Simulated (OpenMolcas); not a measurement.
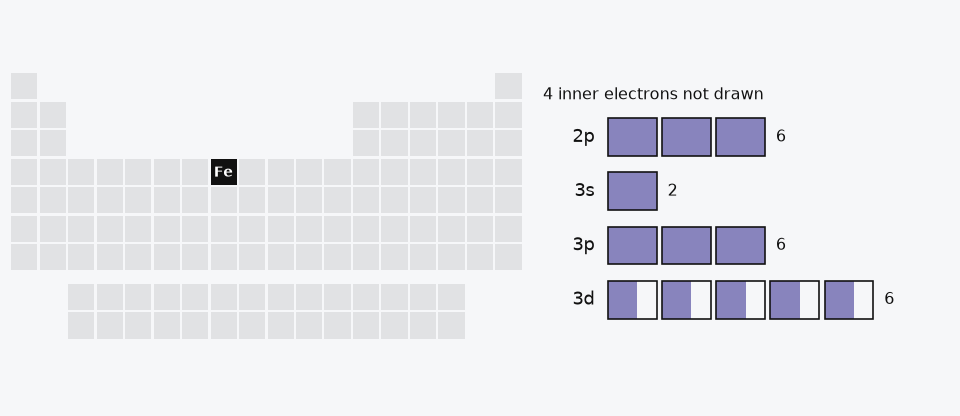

Left, the place of iron in the periodic table; right, the outer shells of the leading configuration of the lowest level: a box for each of the 2l + 1 orbitals, shaded by the share of the shell that is filled, with the electron count at the right.

Multiconfigurational calculation: Fe²⁺ (part 1 of 2)

System: Fe²⁺, among 5 point charges of −1.5 e at 2 Å, square pyramid (C4v), axial distortion 1.01, whose field is part of the energies.
Method: state-averaged CASSCF, active space 6 electrons in the shell 3d, basis ANO-RCC-VDZP, DKH2 scalar Hamiltonian, spin-orbit coupling by RASSI with atomic mean-field integrals (OpenMolcas).

## Output (extracts)
```
--- SEWARD ---
Basis set label: FE.ANO-RCC...5S4P2D1F.

      Electronic valence basis set:
      ------------------
      Associated Effective Charge  26.000000 au
      Associated Actual Charge     26.000000 au
      Nuclear Model: Point charge

      Shell  nPrim  nBasis  Cartesian Spherical Contaminant
         s      21       5        X
         p      15       4        X
         d      10       2                 X
         f       6       1                 X
                  Relativistic Douglas-Kroll-Hess integrals:
                    - DKH order of Hamiltonian: 2
                    - DKH order of Properties : 0
                  Atomic mean-field integrals
--- RASSCF ---
Wave function specifications:
      -----------------------------

      Number of closed shell electrons          18
      Number of electrons in active shells       6
      Max number of holes in RAS1 space          0
      Max nr of electrons in RAS3 space          0
      Number of inactive orbitals                9
      Number of active orbitals                  5
      Number of secondary orbitals              20
      Spin quantum number                      2.0
      State symmetry                             1
Orbital specifications:
      -----------------------

      Symmetry species                           1
                                                 a
      Frozen orbitals                            0
      Inactive orbitals                          9
      Active orbitals                            5
      RAS1 orbitals                              0
      RAS2 orbitals                              5
      RAS3 orbitals                              0
      Secondary orbitals                        20
      Deleted orbitals                           0
      Number of basis functions                 34
      Number of CSFs                             5
      Number of root(s) required                 5
      Iter CI   SX   CI       RASSCF       Energy    max ROT     max BLB   max BLB  Level Ln srch  Step   QN
          iter iter root      energy       change     param      element    value   shift minimum  type update
 Nr of preliminary CI iterations:   1
      Total energies have been shifted. Add                -1000.00 au
        1   1    9    0  -274.44081195    0.00E+00  -9.26E-02   14  27 1  1.99E-01*  0.27   0.00    SX    NO
        2   1    9    0  -274.48934488   -4.85E-02* -5.55E-02    9  22 1  1.41E-01*  0.44   0.00    SX    NO
        3   1    8    0  -274.50206797   -1.27E-02*  2.38E-02    7  20 1 -6.75E-02*  0.33   0.00    SX    NO
        4   1    8    0  -274.50581514   -3.75E-03* -2.35E-02    9  22 1  3.93E-02*  0.38   0.00    SX    NO
        5   1    8    0  -274.50728742   -1.47E-03*  7.25E-03    7  20 1 -2.67E-02*  0.34   0.72    QN   YES
        6   1    7    0  -274.50799779   -7.10E-04*  1.42E-02    8  21 1 -5.45E-03*  0.35   1.47    QN   YES
        7   1    7    0  -274.50824833   -2.51E-04*  7.02E-03   12  25 1 -3.00E-03*  0.35   1.50    LS   YES
        8   1    7    0  -274.50827947   -3.11E-05* -3.22E-03    7  20 1  4.99E-03*  0.36   1.02    QN   YES
        9   1    7    0  -274.50830545   -2.60E-05* -1.16E-03    8  21 1  1.37E-03*  0.35   1.40    QN   YES
       10   1    6    0  -274.50830810   -2.65E-06* -8.30E-05   11  24 1  1.08E-04*  0.35   1.04    QN   YES
       11   1    6    0  -274.50830814   -4.74E-08*  4.23E-05   11  24 1  4.43E-05   0.35   1.45    QN   YES
       12   1    4    0  -274.50830815   -6.44E-09   9.36E-06   12  16 1 -5.54E-06   0.35   1.03    QN   YES
      Convergence after 12 iterations
       13   1    4    0  -274.50830815   -1.22E-10   9.36E-06   12  16 1 -2.33E-06   0.35   1.03    QN   YES
      Natural orbitals and occupation numbers for root  1
      sym 1:   1.000000   1.000000   2.000000   1.000000   1.000000
      Natural orbitals and occupation numbers for root  2
      sym 1:   1.000000   1.000000   1.000000   2.000000   1.000000
      Natural orbitals and occupation numbers for root  3
      sym 1:   1.000000   2.000000   1.000000   1.000000   1.000000
::    RASSCF root number  1 Total energy:  -1274.53138663
::    RASSCF root number  2 Total energy:  -1274.51802015
::    RASSCF root number  3 Total energy:  -1274.51802015
::    RASSCF root number  4 Total energy:  -1274.49737486
::    RASSCF root number  5 Total energy:  -1274.47673897
--- RASSCF ---
Wave function specifications:
      -----------------------------

      Number of closed shell electrons          18
      Number of electrons in active shells       6
      Max number of holes in RAS1 space          0
      Max nr of electrons in RAS3 space          0
      Number of inactive orbitals                9
      Number of active orbitals                  5
      Number of secondary orbitals              20
      Spin quantum number                      1.0
      State symmetry                             1
Orbital specifications:
      -----------------------

      Symmetry species                           1
                                                 a
      Frozen orbitals                            0
      Inactive orbitals                          9
      Active orbitals                            5
      RAS1 orbitals                              0
      RAS2 orbitals                              5
      RAS3 orbitals                              0
      Secondary orbitals                        20
      Deleted orbitals                           0
      Number of basis functions                 34
      Number of CSFs                            45
      Number of root(s) required                45
      Iter CI   SX   CI       RASSCF       Energy    max ROT     max BLB   max BLB  Level Ln srch  Step   QN
          iter iter root      energy       change     param      element    value   shift minimum  type update
 Nr of preliminary CI iterations:   1
      Total energies have been shifted. Add                -1000.00 au
        1   1    8    0  -274.35557540    0.00E+00   1.05E-02   14  27 1 -2.19E-02*  0.35   0.00    SX    NO
        2   1    8    0  -274.35626023   -6.85E-04* -3.55E-03    7  22 1 -2.18E-02*  0.32   0.00    SX    NO
        3   1    8    0  -274.35639881   -1.39E-04* -3.07E-03    7  22 1  8.97E-03*  0.33   0.00    SX    NO
        4   1    7    0  -274.35645166   -5.28E-05* -1.95E-03    7  22 1 -7.56E-03*  0.32   0.00    SX    NO
        5   1    7    0  -274.35647395   -2.23E-05* -7.64E-04    7  22 1  4.59E-03*  0.33   0.60    QN   YES
        6   1    6    0  -274.35649196   -1.80E-05*  3.01E-04   12  15 1 -1.71E-04*  0.33   1.02    QN   YES
        7   1    6    0  -274.35649222   -2.63E-07*  4.51E-04   12  15 1 -1.03E-04*  0.33   2.50    LS   YES
        8   1    6    0  -274.35649237   -1.50E-07*  3.96E-05    7  22 1 -1.08E-04*  0.33   1.01    QN   YES
        9   1    5    0  -274.35649240   -2.78E-08*  2.44E-05   12  16 1  1.33E-05   0.33   1.19    QN   YES
       10   1    5    0  -274.35649240   -1.72E-09   1.31E-05    7  22 1  7.50E-06   0.33   1.23    QN   YES
      Convergence after 10 iterations
       11   1    5    0  -274.35649240   -1.88E-10   1.31E-05   14  27 1 -2.03E-06   0.33   1.23    QN   YES
      Natural orbitals and occupation numbers for root  1
      sym 1:   1.929004   1.000332   1.811117   1.000332   0.259216
      Natural orbitals and occupation numbers for root  2
      sym 1:   1.007168   1.856593   1.833685   1.027337   0.275216
      Natural orbitals and occupation numbers for root  3
      sym 1:   1.027337   1.007168   1.856593   1.833685   0.275216
::    RASSCF root number  1 Total energy:  -1274.42826746
::    RASSCF root number  2 Total energy:  -1274.42622594
::    RASSCF root number  3 Total energy:  -1274.42622594
::    RASSCF root number  4 Total energy:  -1274.42115734
::    RASSCF root number  5 Total energy:  -1274.42089697
::    RASSCF root number  6 Total energy:  -1274.42045466
::    RASSCF root number  7 Total energy:  -1274.42045466
::    RASSCF root number  8 Total energy:  -1274.41316358
::    RASSCF root number  9 Total energy:  -1274.41208834
::    RASSCF root number 10 Total energy:  -1274.41208834
::    RASSCF root number 11 Total energy:  -1274.40985282
::    RASSCF root number 12 Total energy:  -1274.40850516
::    RASSCF root number 13 Total energy:  -1274.40514618
::    RASSCF root number 14 Total energy:  -1274.40514618
::    RASSCF root number 15 Total energy:  -1274.40277264
::    RASSCF root number 16 Total energy:  -1274.40262958
::    RASSCF root number 17 Total energy:  -1274.40262958
::    RASSCF root number 18 Total energy:  -1274.39801226
::    RASSCF root number 19 Total energy:  -1274.39292347
::    RASSCF root number 20 Total energy:  -1274.38936539
::    RASSCF root number 21 Total energy:  -1274.38936539
::    RASSCF root number 22 Total energy:  -1274.38725024
::    RASSCF root number 23 Total energy:  -1274.38373382
::    RASSCF root number 24 Total energy:  -1274.38317853
::    RASSCF root number 25 Total energy:  -1274.38317853
::    RASSCF root number 26 Total energy:  -1274.37214906
::    RASSCF root number 27 Total energy:  -1274.36960152
::    RASSCF root number 28 Total energy:  -1274.36958305
::    RASSCF root number 29 Total energy:  -1274.36958305
::    RASSCF root number 30 Total energy:  -1274.36822811
--- RASSCF ---
Wave function specifications:
      -----------------------------

      Number of closed shell electrons          18
      Number of electrons in active shells       6
      Max number of holes in RAS1 space          0
      Max nr of electrons in RAS3 space          0
      Number of inactive orbitals                9
      Number of active orbitals                  5
      Number of secondary orbitals              20
      Spin quantum number                      0.0
      State symmetry                             1
Orbital specifications:
      -----------------------

      Symmetry species                           1
                                                 a
      Frozen orbitals                            0
      Inactive orbitals                          9
      Active orbitals                            5
      RAS1 orbitals                              0
      RAS2 orbitals                              5
      RAS3 orbitals                              0
      Secondary orbitals                        20
      Deleted orbitals                           0
      Number of basis functions                 34
      Number of CSFs                            50
      Number of root(s) required                50
      Iter CI   SX   CI       RASSCF       Energy    max ROT     max BLB   max BLB  Level Ln srch  Step   QN
          iter iter root      energy       change     param      element    value   shift minimum  type update
 Nr of preliminary CI iterations:   1
      Total energies have been shifted. Add                -1000.00 au
        1   1    8    0  -274.28104067    0.00E+00  -5.11E-03   14  27 1 -1.00E-02*  0.32   0.00    SX    NO
        2   1    8    0  -274.28120529   -1.65E-04*  2.45E-03    7  22 1 -1.11E-02*  0.31   0.00    SX    NO
        3   1    7    0  -274.28124037   -3.51E-05*  1.97E-03    7  22 1  4.93E-03*  0.32   0.00    SX    NO
        4   1    7    0  -274.28125465   -1.43E-05*  1.14E-03    7  22 1 -4.16E-03*  0.31   0.00    SX    NO
        5   1    7    0  -274.28126118   -6.53E-06*  4.64E-04    7  22 1  2.66E-03*  0.31   0.59    LS   YES
        6   1    6    0  -274.28126707   -5.89E-06* -2.50E-04   10  15 1  1.38E-04*  0.31   1.00    QN   YES
        7   1    6    0  -274.28126718   -1.15E-07* -3.27E-04   10  15 1  8.21E-05   0.31   2.31    LS   YES
        8   1    5    0  -274.28126724   -5.42E-08* -3.24E-05    7  22 1  5.40E-05   0.31   1.00    QN   YES
        9   1    5    0  -274.28126724   -7.94E-09  -2.59E-05    7  22 1  2.03E-05   0.31   1.64    QN   YES
      Convergence after  9 iterations
       10   1    5    0  -274.28126725   -1.72E-09  -2.59E-05   10  16 1 -3.66E-06   0.31   1.64    QN   YES
      Natural orbitals and occupation numbers for root  1
      sym 1:   1.007766   0.570145   1.450732   1.963591   1.007766
      Natural orbitals and occupation numbers for root  2
      sym 1:   1.984256   1.002253   1.319791   0.691446   1.002253
      Natural orbitals and occupation numbers for root  3
      sym 1:   0.340172   1.198415   1.698653   0.987129   1.775630
::    RASSCF root number  1 Total energy:  -1274.38175962
::    RASSCF root number  2 Total energy:  -1274.38104426
::    RASSCF root number  3 Total energy:  -1274.37812662
::    RASSCF root number  4 Total energy:  -1274.37812662
::    RASSCF root number  5 Total energy:  -1274.37435828
::    RASSCF root number  6 Total energy:  -1274.36690196
::    RASSCF root number  7 Total energy:  -1274.36690196
::    RASSCF root number  8 Total energy:  -1274.36631892
::    RASSCF root number  9 Total energy:  -1274.36431621
::    RASSCF root number 10 Total energy:  -1274.36386768
::    RASSCF root number 11 Total energy:  -1274.36337816
::    RASSCF root number 12 Total energy:  -1274.36332417
::    RASSCF root number 13 Total energy:  -1274.36332417
::    RASSCF root number 14 Total energy:  -1274.35123476
::    RASSCF root number 15 Total energy:  -1274.34746948
::    RASSCF root number 16 Total energy:  -1274.34746948
::    RASSCF root number 17 Total energy:  -1274.34745143
::    RASSCF root number 18 Total energy:  -1274.34689781
::    RASSCF root number 19 Total energy:  -1274.34223472
::    RASSCF root number 20 Total energy:  -1274.34090172
::    RASSCF root number 21 Total energy:  -1274.34090172
::    RASSCF root number 22 Total energy:  -1274.33906562
::    RASSCF root number 23 Total energy:  -1274.33846625
::    RASSCF root number 24 Total energy:  -1274.32941702
::    RASSCF root number 25 Total energy:  -1274.32413021
::    RASSCF root number 26 Total energy:  -1274.31339350
::    RASSCF root number 27 Total energy:  -1274.31339350
::    RASSCF root number 28 Total energy:  -1274.30631198
::    RASSCF root number 29 Total energy:  -1274.30631198
::    RASSCF root number 30 Total energy:  -1274.29265219
```

(Continued in part 2.) Outcome of the run: converged.

Cost: the OpenMolcas run behind this took 23 s of wall time on one thread of Intel Xeon 6975P-C (Granite Rapids). Launch command: `OMP_NUM_THREADS=1 MOLCAS_MEM=1689 MOLCAS_PROJECT=a pymolcas a.inp > a.log`. The host was shared, so the time is rough.
